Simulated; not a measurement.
# Bands by layer and vacuum level of the (001) face of hcp Os (6-atom slab)

How far below the vacuum do the levels of the (001) face of hcp Os (6-atom slab) lie, and where along the normal do they sit? Spin–orbit coupling is left out of the bands unless a step names it.

Program: an electronic-structure code. Level of theory: DFT, PBEsol, plane-wave PAW, default files, scalar-relativistic. Results are calculated unless marked as measured.

## (1) Set-up

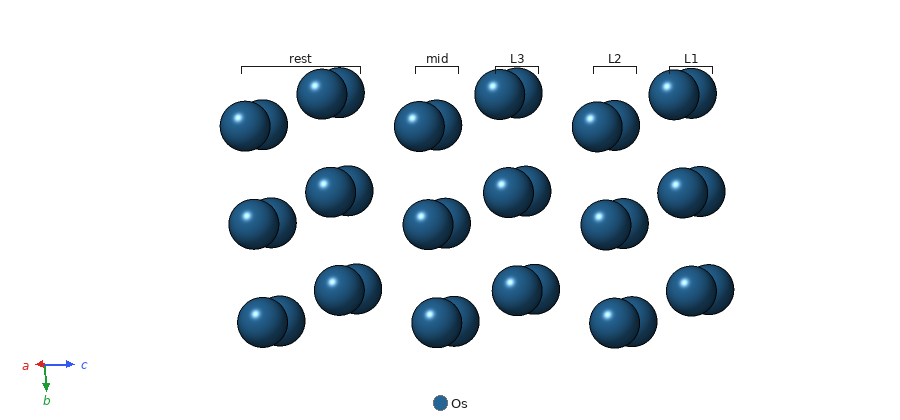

The cell as given, from the side, with the c axis across the page (osmium blue). 2×3×1 cells are drawn.

The cell holds 6 atoms: 6 Os. Its edges and angles: a = 2.734 Å, b = 2.734 Å, c = 26.799 Å, α = 90.0°, β = 90.0°, γ = 120.0°. It derives from Os. How the cell was made: stoichiometric; both faces alike. Regions: L1, 1 atom (1 Os); L2, 1 atom (1 Os); L3, 1 atom (1 Os); mid, 1 atom (1 Os); rest, 2 atoms (2 Os). Vacuum lies along c.

## (2) Layer-resolved bands, DOS and potential

The main run: bands along the zone's path, each state's share in the top and middle regions, the DOS and the planar potential.

The input, input.yaml:

```yaml
crystal:
  lattice:
    - [2.7341, 0.0, 0.0]
    - [-1.36705, 2.3678000565, 0.0]
    - [0.0, 0.0, 26.79925]
  atoms:
    - { symbol: Os, position: [0.6666666667, 0.3333333333, 0.6978230751] }
    - { symbol: Os, position: [0.3333333333, 0.6666666667, 0.620537726] }
    - { symbol: Os, position: [0.6666666667, 0.3333333333, 0.540296837] }
    - { symbol: Os, position: [0.3333333333, 0.6666666667, 0.459703163] }
    - { symbol: Os, position: [0.6666666667, 0.3333333333, 0.379462274] }
    - { symbol: Os, position: [0.3333333333, 0.6666666667, 0.3021769249] }
kpoints:
  mp_grid: { grid: [18, 18, 1] }
scf:
  occupations: { method: fermi_dirac, width: 0.05 }
  n_extra_bands: 8
hamiltonian:
  xc: pbesol
  pseudopotentials: { kind: paw }
output:
  forces: true
  write_potential: true
  volumetric_format: []
  dos:
    projected: true
    de: 0.05
    e_range: [-30, 12]
    method: { smearing: { sigma: 0.15, scheme: gaussian } }
  eigenstates:
    kpoints:
      - [0.33333333, 0.33333333, 0.0]
      - [0.31666667, 0.31666667, 0.0]
      - [0.3, 0.3, 0.0]
      - [0.28333333, 0.28333333, 0.0]
      - [0.26666667, 0.26666667, 0.0]
      - [0.25, 0.25, 0.0]
      # [... 40 more points ...]
      - [0.36666667, 0.26666667, 0.0]
      - [0.35, 0.3, 0.0]
    e_range: [-8.0, 4.0]
    unfold:
      supercell_matrix: [[1, 0, 0], [0, 1, 0], [0, 0, 1]]
      layers:
        axis: 3
        edges: [0.152919, 0.419582, 0.419682, 0.580317, 0.580417, 0.84708]
```

Command:

```bash
dft run input.yaml --threads 4 --pin off --max-ram 8192MiB --backend cpu --events-out ev --progress --plain --runs-dir out
```

Numbers of over 12 decimals in the logs are rounded to 6 here.

The program printed:

```text
scf.n_extra_bands = 8 over 48 filled bands (N_el = 96.0): the run solves 56 bands
Engine: dft, x86_64-unknown-linux-gnu
Pseudopotentials: kind: paw
Pseudopotential: Os, paw, valence charge 16, recommended cutoff 420 eV (normal), Os.paw
Functional definition: PBEsol
  exchange = pbesol_x
  correlation = pbesol_c
Crystal: 6 atoms, lattice volume = 173.493 Å³
Basis set: ecut = 420 eV, 3419 PW (Γ), exchange–correlation on 40×40×360 points (8 copies of the dense FFT grid, shifted against one another)
Bands: 56, of which v1, the nominal top of the filled ones, is band 48 counted from 1 (47 counted from 0)
Symmetry: 12 space group operations
Space group: P-3m1 (ITA 164), of the structure as read, at distance tolerance 5.6e-5 Å
k-points: 37 of 324
Non-local potential: Os, projectors of the file, l = 0: 3, l = 1: 2, l = 2: 2, l = 3: 1
PAW form: soft (Blöchl's): semilocal exchange-correlation on the pseudo side does not see the compensation charge
PAW frozen core: Os, regenerated for the run's functional, and the local potential with it (the file was generated under x = pbe(κ = 0.804, μ = 0.219515), c = pbe(β = 0.066725))
PAW one-centre angular grid: Os, 590 points (default); XC on 64 Gauss nodes
Initial density: superposition of atomic densities (neutral atoms: chi_scale 0, normalization atom), corrected by the library's trained network
Initial wavefunctions: pseudopotential atomic-orbital guess
Functional: x = pbesol(κ = 0.804, μ = 0.123457), c = pbesol(β = 0.046)
SCF iter   1: F=—  HF=-67503.676586 eV  |F-HF|=—  |Δ(HF+E_count)|=         —  Δρ=8.92e-3  dr2=7.85e-1  ethr=1.77e-3  ⟨swp⟩=8.9  Hψ=10131  notcnv=0
preconditioner: auto → LDOS  [metal: Δε(μ)=0.020 eV  Ē_g=5.602 eV  σ=0.050 eV  W_gap=0.10  n_scr=20 (ndim 8)  ℏωp=19.5 eV  f_vac=0.470  D(μ)=3.84/eV (n_scr^D=16)  β→1.0]
SCF iter   2: F=—  HF=-67503.673262 eV  |F-HF|=—  |Δ(HF+E_count)|=   3.32e-3  Δρ=4.05e-3  dr2=8.89e-2  ethr=8.18e-4  ⟨swp⟩=2.7  Hψ=3239  notcnv=0  defer=36
SCF iter   3: F=—  HF=-67503.662978 eV  |F-HF|=—  |Δ(HF+E_count)|=   1.03e-2  Δρ=9.72e-4  dr2=4.23e-3  ethr=9.26e-5  ⟨swp⟩=2.5  Hψ=3683  notcnv=0  defer=36
SCF iter   4: F=—  HF=-67503.662189 eV  |F-HF|=—  |Δ(HF+E_count)|=   7.89e-4  Δρ=2.75e-4  dr2=3.66e-4  ethr=4.41e-6  ⟨swp⟩=2.7  Hψ=3674  notcnv=0  defer=36
SCF iter   5: F=—  HF=-67503.662193 eV  |F-HF|=—  |Δ(HF+E_count)|=   3.65e-6  Δρ=6.01e-5  dr2=4.07e-6  ethr=3.81e-7  ⟨swp⟩=2.4  Hψ=3384  notcnv=0  defer=36
SCF iter   6: F=—  HF=-67503.662195 eV  |F-HF|=—  |Δ(HF+E_count)|=   1.62e-6  Δρ=2.39e-5  dr2=1.84e-6  ethr=4.24e-9  ⟨swp⟩=3.0  Hψ=4428  notcnv=0  defer=36
SCF iter   7: F=—  HF=-67503.662195 eV  |F-HF|=—  |Δ(HF+E_count)|=   5.47e-7  Δρ=7.38e-6  dr2=2.01e-7  ethr=1.91e-9  ⟨swp⟩=2.9  Hψ=3772  notcnv=0  defer=36
SCF iter   8: F=-67503.662195 eV  HF=-67503.662195 eV  |F-HF|=5.26e-8  |Δ(HF+E_count)|=   1.90e-7  Δρ=2.79e-6  dr2=1.21e-8  ethr=1.04e-10  ⟨swp⟩=16.6  Hψ=17902  notcnv=0
SCF 1 converged in 8 iterations: F = -67503.662195 eV  dr2 = 1.21e-8
  greatest PAW one-centre occupation: 1.000 electrons in one spin orbital (limit 2), on the Os atom at site 4 (counted from 0), in its partial waves of l = 0
NSCF: frozen V_eff on 48 k-points
WARN: The output density's exchange-correlation potential varies sharply where the density is thin. Do not read a vacuum level from v_tot or v_xc, or from such a field of the output density. On a cell that repeats whose density bears no net charge and no dipole along the vacuum's axis use v_es (v_loc + v_h of the components); under efield.dipole_correction with no amplitude use v_es + v_field, which holds any externa [...]
SCF converged after 8 iterations
Free energy (F): -67503.662195 eV
Harris-Foulkes:  -67503.662195 eV  (|F-HF|=5.26e-8)
Internal energy: -67503.628941 eV  (E = F + TS)
E sigma→0 (E₀):  -67503.645568 eV
Entropy (-TS):   -0.033255 eV (-5.542 meV/atom)
Fermi energy:    9.752112 eV
--- Per-component energies (eV) ---
  E_band       = -1943.568967
  E_kinetic    = 3369.374338
  E_local      = -164470.273318  (includes V_loc(G=0)·N_el)
  E_nonlocal   = 8.399522
  E_hartree    = 81059.955129
  E_xc         = -1588.486531
  E_vxc        = -1698.686058  (∫ρ·V_xc dr)
  E_paw        = -53279.494077  (= ΣΔE_a)
  E_vpaw       = -1272.272267  (= ΣTr[D̂ρ^β])
  E_aug_tail   = -0.000465  (compensation charges beyond the density's cutoff)
  E_ewald      = 67395.408863
  E_core_change = 1.487598  (= ΣΔE_core)
  E_smearing   = -0.033255  (= −TS)
  E_closure    = 0.000000  (closes the sum)
  Σ components = -67503.662195   (vs F -67503.662195, Δ=0.00e0)
--- Forces (eV/Å), atoms counted from 1 ---
  atom   1  Os     0.00000000    -0.00000000    -0.04768832
  atom   2  Os     0.00000000     0.00000000     0.03699577
  atom   3  Os     0.00000000    -0.00000000     0.34469332
  atom   4  Os     0.00000000     0.00000000    -0.34469332
  atom   5  Os    -0.00000000    -0.00000000    -0.03699577
  atom   6  Os    -0.00000000     0.00000000     0.04768832
  max |Σ_I F_I| component: 5.55e-17 eV/Å
--- Band table (eV; the first three rows and the last of 37) ---
  k-point 0: bands = [... 44 lower, 7.4138, 7.4138, 7.8659, 8.5249, 8.5249, 9.3029, 9.3029, 9.5686, ... 4 higher]
  k-point 1: bands = [... 44 lower, 7.3734, 7.5034, 7.9144, 8.4470, 8.4805, 9.1752, 9.2662, 9.3653, ... 4 higher]
  k-point 2: bands = [... 44 lower, 7.5740, 7.7656, 7.8233, 8.2250, 8.4385, 8.6774, 9.0869, 9.2013, ... 4 higher]
  k-point 36: bands = [... 44 lower, 8.2928, 8.8675, 10.1409, 10.7537, 10.7537, 11.3028, 11.3028, 11.3424, ... 4 higher]
```

The job ended after 11 s (4 threads of Intel Xeon at 2.80GHz (Skylake/Cascade Lake), shared host; peak memory 0.76 GiB; 41 s of CPU time).

This step gave:

```
free energy                                    : -67503.6622 eV
energy at zero smearing                        : -67503.6456 eV
smearing term TS                               : 0.03325 eV
Fermi energy                                   : 9.752 eV
symmetry operations                            : 12
zero of energy                                 : Fermi level
share of occupied states in no projected shell : 0.0227 of the occupied states in the window
DOS at the Fermi level                         : 4.047 states/eV/cell
work function, upper face                      : 5.442 eV
work function, lower face                      : 5.442 eV
```

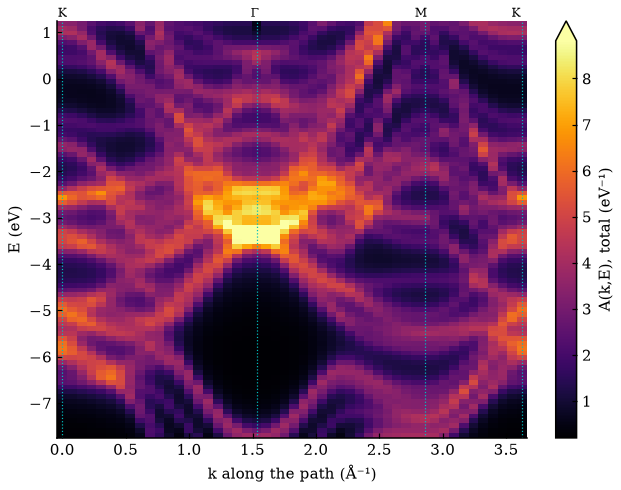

A(k,E), total over k along the path and E. Zero: Fermi level.

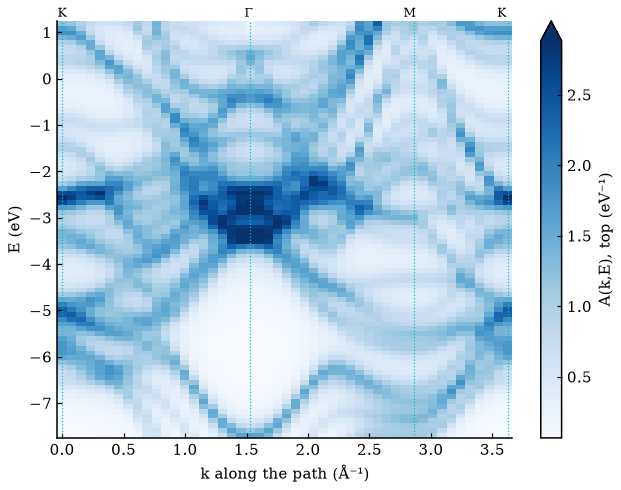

A(k,E), top over k along the path and E. Zero: Fermi level.

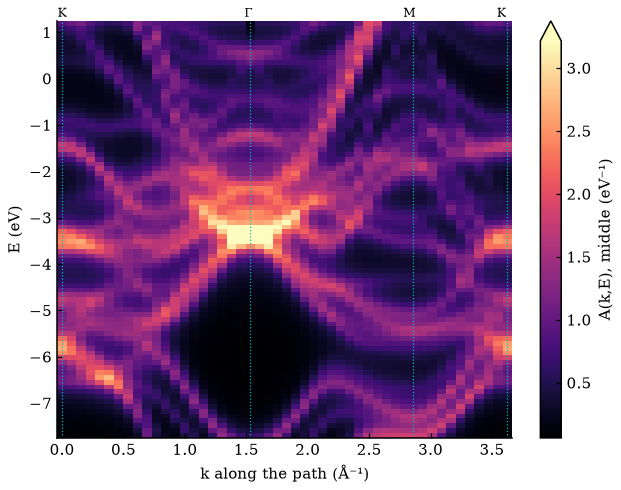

A(k,E), middle over k along the path and E. Zero: Fermi level.

Peaks of A(k,E) at the labelled points: for each region the eleven nearest the zero at most, each over 6 % of that point's highest, and the highest may be left out; weight and spread sum the levels within three half widths or 0.3 eV, so near peaks share levels. Peaks of the spectral function, the first 40 of 69 rows:

| point | weight on | E (eV) | A (1/eV) | weight near the peak | rms spread of levels (eV) |
| --- | --- | --- | --- | --- | --- |
| K | total | -6.5 | 2.5 | 2 | 0.239 |
| K | total | -5.84 | 6.242 | 6 | 0.248 |
| K | total | -5 | 6.063 | 5 | 0.179 |
| K | total | -3.36 | 5.113 | 4 | 0.132 |
| K | total | -2.58 | 6.793 | 4 | 0.032 |
| K | total | -1.46 | 3.726 | 3 | 0.275 |
| K | total | -0.9 | 2.22 | 3 | 0.275 |
| K | total | 0.4 | 2.258 | 1 | 0 |
| K | total | 1.02 | 4.239 | 5 | 0.276 |
| K | top | -5.86 | 1.786 | 1.799 | 0.268 |
| K | top | -5.02 | 2.426 | 1.844 | 0.151 |
| K | top | -3.34 | 1.403 | 0.98 | 0.131 |
| K | top | -2.58 | 3.178 | 1.945 | 0.031 |
| K | top | -1.48 | 0.966 | 0.824 | 0.29 |
| K | top | -0.9 | 0.745 | 0.824 | 0.29 |
| K | top | 0.4 | 0.919 | 0.417 | 0 |
| K | top | 1 | 1.859 | 1.457 | 0.268 |
| K | middle | -6.5 | 1.113 | 0.671 | 0.208 |
| K | middle | -5.84 | 2.674 | 2.399 | 0.216 |
| K | middle | -4.78 | 1.727 | 1.31 | 0.217 |
| K | middle | -3.54 | 2.463 | 2.04 | 0.131 |
| K | middle | -1.46 | 1.795 | 1.353 | 0.241 |
| K | middle | -0.92 | 0.729 | 1.353 | 0.241 |
| K | middle | 0.4 | 0.42 | 0.166 | 0 |
| Γ | total | -3.36 | 12.56 | 11 | 0.244 |
| Γ | total | -2.84 | 8.406 | 14 | 0.403 |
| Γ | total | -2.44 | 8.029 | 9 | 0.311 |
| Γ | total | -1.22 | 4.024 | 2 | 0 |
| Γ | total | -0.44 | 4.394 | 3 | 0.125 |
| Γ | total | 0.5 | 4.525 | 3 | 0.085 |
| Γ | top | -3.36 | 3.648 | 3.375 | 0.258 |
| Γ | top | -2.8 | 3.042 | 4.539 | 0.385 |
| Γ | top | -2.46 | 2.921 | 3.265 | 0.298 |
| Γ | top | -1.22 | 1.143 | 0.525 | 0 |
| Γ | top | -0.42 | 1.775 | 1.28 | 0.128 |
| Γ | top | 0.48 | 1.57 | 1.044 | 0.088 |
| Γ | middle | -3.36 | 5.262 | 4.247 | 0.218 |
| Γ | middle | -2.92 | 2.51 | 5.438 | 0.418 |
| Γ | middle | -2.38 | 2.302 | 2.469 | 0.341 |
| Γ | middle | -1.22 | 1.737 | 0.949 | 0 |

The DOS has structure finer than the step of the table below, so its rows give means over 1 eV, whole bins alone (the curve runs from -12.6 to 0.975 eV). Peaks (eV: height): total -6.4: 7.16, -4.4: 7.24, -3.5: 8.41, -2.6: 11.0; Os 5d -6.4: 6.02, -5.1: 6.48, -3.5: 7.78, -2.6: 10.3; Os 6s -8.7: 0.883, -8.0: 1.11, -7.6: 1.59, -2.1: 0.667; Os 6p* -2.2: 0.373, -1.3: 0.313, -0.2: 0.295, 0.5: 0.289.

* holds the states left over by the projection beside any projected weight of its own. DOS against E, zero at the Fermi level; means over each step; values in states/eV/cell:

```csv
E (eV),total,Os 5d,Os 6s,Os 6p*
-12,0,0,0,0
-11,0.0583,1.5e-4,0.0577,4.8e-4
-10,0.298,0.00553,0.288,0.00507
-9,0.580,0.0462,0.520,0.0144
-8,1.83,0.866,0.933,0.0315
-7,5.09,3.88,1.14,0.0652
-6,5.27,4.55,0.630,0.0928
-5,6.15,5.65,0.345,0.150
-4,5.53,5.07,0.329,0.130
-3,8.15,7.60,0.363,0.191
-2,8.02,7.20,0.498,0.322
-1,4.78,4.19,0.319,0.267
0,4.65,4.13,0.275,0.243
```

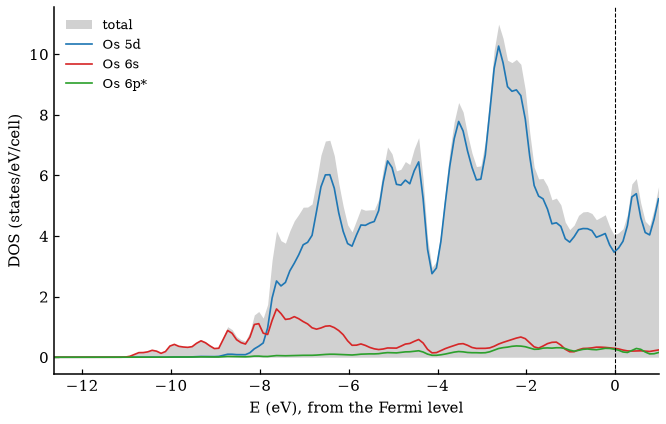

DOS against E.

This run's widths, added to any smearing of the DOS itself: Gaussian 0.45 eV, Lorentzian 0.1 eV plus 0.08 an eV of depth. The intensity by binding energy, zero at the Fermi level; values in % of the maximum within 13 eV:

| binding energy (eV) | 21.2 eV | 40.8 eV | 1486.7 eV | 5414.7 eV | 9251.7 eV |
| --- | --- | --- | --- | --- | --- |
| -1 | 1.95 | 1.89 | 1.97 | 1.98 | 2.01 |
| 0 | 25.9 | 25.7 | 26.1 | 26.2 | 26.5 |
| 1 | 52.1 | 51.4 | 52.3 | 52.5 | 52.8 |
| 2 | 85.3 | 84.5 | 85.7 | 86.0 | 86.3 |
| 3 | 83.4 | 81.0 | 83.8 | 83.8 | 83.7 |
| 4 | 57.9 | 54.7 | 58.7 | 58.9 | 59.1 |
| 5 | 62.2 | 58.6 | 63.1 | 63.5 | 63.8 |
| 6 | 50.2 | 47.1 | 51.5 | 52.5 | 53.7 |
| 7 | 39.4 | 35.9 | 41.4 | 43.4 | 45.9 |
| 8 | 13.4 | 12.0 | 14.9 | 16.8 | 19.2 |
| 9 | 3.69 | 3.35 | 4.52 | 5.63 | 7.15 |
| 10 | 1.73 | 1.58 | 2.21 | 2.87 | 3.77 |
| 11 | 1.03 | 0.948 | 1.21 | 1.46 | 1.79 |
| 12 | - | 0.650 | 0.766 | 0.849 | 0.960 |

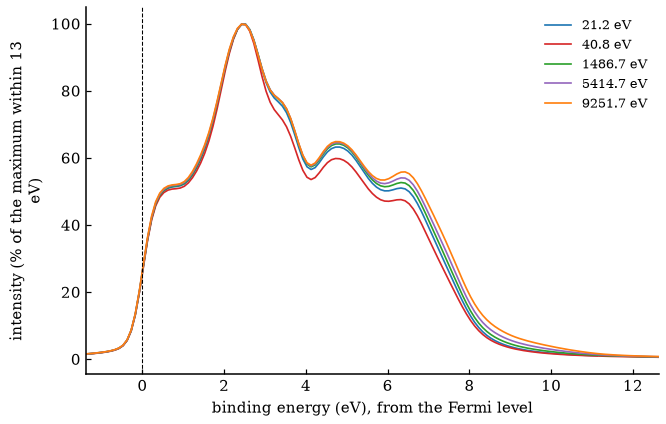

Intensity, plotted against binding energy.

Maxima picked by a test of local sharpness, so broad peaks and shoulders can be missing; peaks within 0.45 eV of a curve's cut are left out. Valence peaks, by row:

| photon energy (eV) | binding energy (eV) | height (% of the maximum within 13 eV) | main shell | its share (%) |
| --- | --- | --- | --- | --- |
| 21.2 | 6.35 | 50.99 | Os 5d | 99.67 |
| 21.2 | 4.75 | 63.25 | Os 5d | 99.74 |
| 21.2 | 2.5 | 100 | Os 5d | 99.73 |
| 40.8 | 6.3 | 47.56 | Os 5d | 99.86 |
| 40.8 | 4.75 | 59.82 | Os 5d | 99.9 |
| 40.8 | 2.45 | 100 | Os 5d | 99.9 |
| 1487 | 6.35 | 52.65 | Os 5d | 97.2 |
| 1487 | 4.8 | 64.18 | Os 5d | 98.73 |
| 1487 | 2.5 | 100 | Os 5d | 98.97 |
| 5415 | 6.35 | 54.07 | Os 5d | 93.7 |
| 5415 | 4.75 | 64.56 | Os 5d | 97.07 |
| 5415 | 2.45 | 100 | Os 5d | 97.59 |
| 9252 | 6.4 | 55.85 | Os 5d | 88.9 |
| 9252 | 4.75 | 64.87 | Os 5d | 94.87 |
| 9252 | 2.45 | 100 | Os 5d | 95.79 |

The planar mean, electrostatic potential oscillates, so the rows of the table below give means over windows of 2.16 Å about each position, cut where the curve ends. Its maxima inside the range that stand out by 2 % of the span (Å: eV): 9.1: -4.03, 11.3: -3.30, 13.4: -2.93, 15.5: -3.30, 17.7: -4.03. Its minima: 8.0: -21.7, 10.1: -22.3, 12.4: -22.1, 14.4: -22.1, 16.7: -22.3, 18.8: -21.7.

From the Fermi level. The planar mean, electrostatic potential by z; means over each step:

```
z (Å)  planar mean, electrostatic potential (eV)
 1.08                                       5.44
 3.24                                       5.44
 5.40                                       5.22
 7.56                                      -9.99
 9.72                                      -13.6
11.88                                      -13.1
14.04                                      -13.0
16.20                                      -13.2
18.36                                      -13.1
20.52                                       3.22
22.68                                       5.43
24.84                                       5.44
```

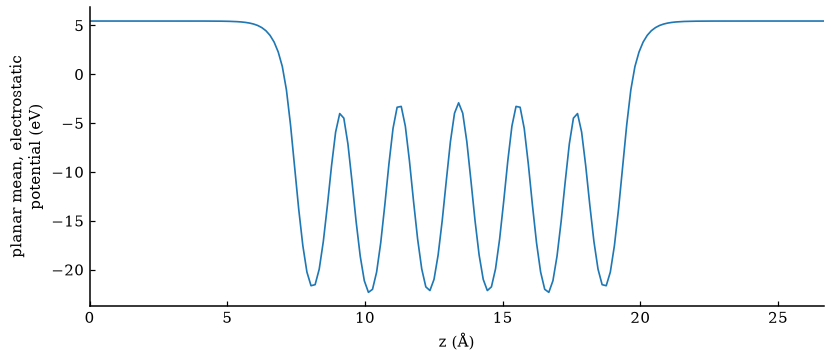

Planar mean, electrostatic potential, plotted against z.

Shapes are the site's partial DOS without matrix elements, which overweights lines from ligand s bands. Table of intensity, Os L-beta5 by emission energy less the core level's binding energy, zero at the Fermi level; read off at these points:

| emission energy less the core level's binding energy (eV) | intensity, Os L-beta5 (% of the unpolarised maximum) |
| --- | --- |
| -12.0 | 16.0 |
| -11.0 | 20.7 |
| -10.0 | 27.6 |
| -9.0 | 37.4 |
| -8.0 | 50.5 |
| -7.0 | 65.3 |
| -6.0 | 79.3 |
| -5.0 | 90.5 |
| -4.0 | 97.9 |
| -3.2 | 100.0 |
| -3.0 | 99.8 |
| -2.0 | 93.7 |
| -1.0 | 79.8 |
| 0.0 | 62.1 |
| 1.0 | 45.3 |

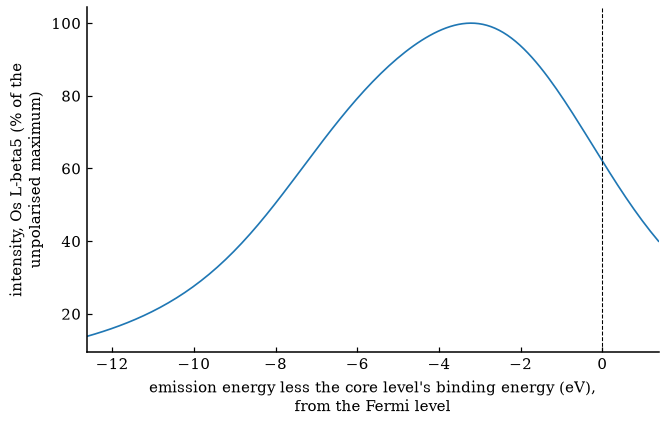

Intensity, Os L-beta5, plotted against emission energy less the core level's binding energy.

Sums over each group's atoms; left-over states aren't shared out by site. Site centres, by row:

```
       group  element  shell  occupied states  centre of occupied part (eV)  centre up to the window's top (eV)
     layer 1       Os     6s           0.9927                        -4.808                              -4.479
     layer 1       Os     5d            6.832                        -3.166                              -2.709
     layer 2       Os     6s           0.8892                        -6.631                              -6.447
     layer 2       Os     5d            6.809                        -4.103                              -3.649
     layer 3       Os     6s           0.9106                        -6.351                              -6.175
     layer 3       Os     5d            6.866                        -3.836                              -3.491
      middle       Os     6s           0.9106                        -6.351                              -6.175
      middle       Os     5d            6.866                        -3.836                              -3.491
other layers       Os     6s            1.882                        -5.669                               -5.39
other layers       Os     5d            13.64                        -3.634                              -3.171
```

Window up to 1.0 eV. Shell moments, by row:

```csv
element,shell,occupied states an atom,centre of occupied part (eV),rms width of occupied part (eV),centre up to the window's top (eV),rms width up to the window's top (eV)
Os,6s,0.9308,-5.891,2.71,-5.643,2.931
Os,6p*,0.2346,-3.003,2.163,-2.579,2.326
Os,5d,6.836,-3.702,2.039,-3.276,2.317
```

Recipe: projected DOS times atomic cross section and asymmetry factor (unpolarised light, 60° from the beam), occupied states only, Fermi edge at 300 K, a Lorentzian width of 0.1 eV growing by 0.08 eV per eV of binding energy, and a resolution of 0.45 eV. Each atom is damped by exp[−depth/(λ cos θ)], θ = 0° from the normal, λ from the universal curve. Curves are cut 10 eV under the photon energy, above any shell that the free atom's threshold puts out of reach, or at the lower edge of the window: 11.2 eV at 21.2 eV, 12.7 eV at 40.8 eV, 12.7 eV at 1486.7 eV, 12.7 eV at 5414.7 eV and 12.7 eV at 9251.7 eV. A star in tables and legends marks shells that hold the states left over by the projection (2.3 % of the filled ones), a stand-in for orbitals that the files don't project on. Matrix elements of the solid and inelastic losses aren't modelled, nor non-dipole terms, which matter above 3 keV.

Share of each shell in the spectrum's area (%), by photon energy:

| shell | 21.2 eV | 40.8 eV | 1486.7 eV | 5414.7 eV | 9251.7 eV |
| --- | --- | --- | --- | --- | --- |
| Os 6s | 0.2 | 0.1 | 2.0 | 4.6 | 8.0 |
| Os 5d | 99.6 | 99.9 | 97.8 | 95.1 | 91.5 |

(Part 1 of 2 ends here.)

[Logs are printed without paths, hosts, clocks, repeated set-up lines and the standing remarks that a program may print on its own settings, such as how far it seeks lower states.]

[Hosts, paths, dates, database ids (printed as entryN), source tags and the programs' standing remarks are cut or masked in the printed files.]

[Maps of the electrostatic potential energy from the program leave out the sawtooth potential of an applied field or a dipole correction, so their vacuum need not be flat; work functions include it.]
